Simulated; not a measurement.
# What the image correction does: F_i in KAsF₆

An F interstitial, placed in a void with 4 neighbours (F_i) in KAsF₆ (R3̄), in a supercell of 64 atoms. The total energies were computed with PBEsol. The same total energies are turned into formation energies twice: with the image charges screened by the host's static dielectric constant, and with no image correction.

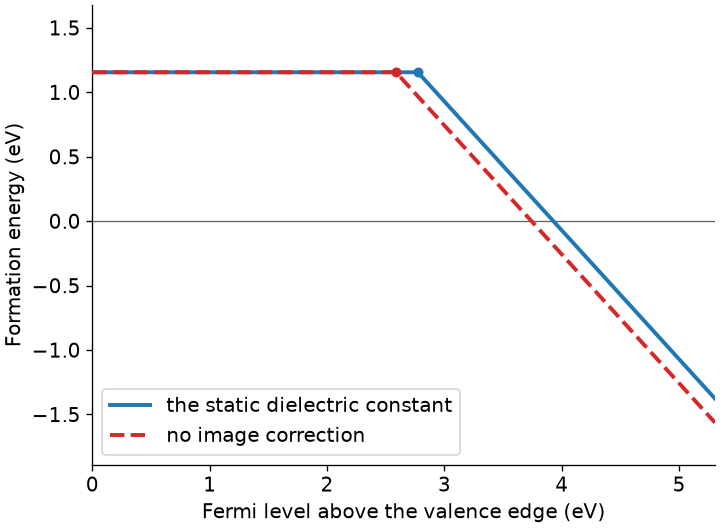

```
charge state  static dielectric constant (eV)  no image correction (eV)  difference (eV)
           0                             1.16                      1.16             0.00
          −1                             3.93                      3.74            −0.19
```

A very large dielectric constant was given, which removes the image correction; the state −1 shifts down by 0.19 eV, while the neutral one stays. ε(0/−1) moves from 2.77 to 2.59 eV above the valence edge. Energies are for the Fermi level at the valence edge, with pure elements as references. Charge state +1 is left out, since by one of the two corrections a carrier would sit in a band there.

Wall times in the study that this comes from, which may hold more runs than are used here, all on 4 threads of Arm Neoverse V1, shared host:

| run | level | formula | atoms | charge | k-mesh | cutoff | runs | wall time |
| --- | --- | --- | --- | --- | --- | --- | --- | --- |
| relaxation of atoms | PBEsol | K8As8F49 | 65 | -1 | 1×1×1 | 420 eV | 1 | 6 min |
| relaxation of atoms | PBEsol, spin-polarised | K8As8F49 | 65 | 0 | 1×1×1 | 420 eV | 1 | 17 min |
| relaxation of atoms | PBEsol | K8As8F49 | 65 | +1 | 1×1×1 | 420 eV | 1 | 5.5 min |
| relaxation of atoms | PBEsol, spin-polarised | K8As8F49 | 65 | +1 | 1×1×1 | 420 eV | 1 | 11 min |
| relaxation of atoms and bands | PBEsol | KAsF6 | 8 | 0 | 2×2×2 | 420 eV | 1 | 4.2 s |
| SCF, from a saved state | PBEsol | K8As8F49 | 65 | -1 | 2×2×2 | 420 eV | 1 | 1.7 min |
| SCF, from a saved state | PBEsol, spin-polarised | K8As8F49 | 65 | 0 | 2×2×2 | 420 eV | 3 | 4.4 to 5 min each |
| SCF and fields at the nuclei, from a saved state | PBEsol, spin-polarised | K8As8F49 | 65 | 0 | 2×2×2 | 420 eV | 1 | 3.1 min |
| SCF, from a saved state | PBEsol | K8As8F49 | 65 | +1 | 2×2×2 | 420 eV | 1 | 1.9 min |
| SCF and fields at the nuclei, from a saved state | PBEsol, spin-polarised | K8As8F49 | 65 | +1 | 2×2×2 | 420 eV | 1 | 3.7 min |
| SCF and bands | PBEsol | KAsF6 | 8 | 0 | 4×4×4 | 420 eV | 1 | 4.5 s |
| place-levels (post-processing) | PBEsol | K8As8F49 | 65 | 0 | – | – | 1 | 0.5 s |
| place-levels (post-processing) (altered settings) | PBEsol | K8As8F49 | 65 | 0 | – | – | 1 | 0.48 s |

Each time is that of one step. Some steps read the files of earlier runs, which need not all be listed here.
